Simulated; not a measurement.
# Fe₂GeO₄: which moments are parallel?

Fe₂GeO₄, cubic, space group Fd3̄m (No. 227). Collinear spins, PBEsol+U. Arrows show the moments; their direction in space is only a way to draw them. Other atoms are drawn small. Thin lines mark a cell that repeats in the calculation.

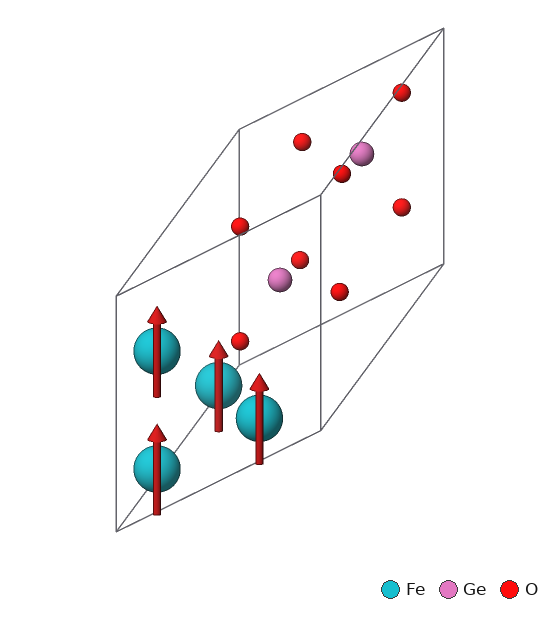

The Fe atoms carry 3.45 μB each, as the program attributes them to the atoms. All Fe moments point the same way: the order is ferromagnetic. Whether this order is the lowest in energy takes runs of other orders to tell.

Measured cost: 81 s on 4 threads of Arm Neoverse V1, shared host (SCF, PBEsol+U, spin-polarised, Fe2GeO4, 14 atoms, k-mesh 6×6×6, cutoff 420 eV).
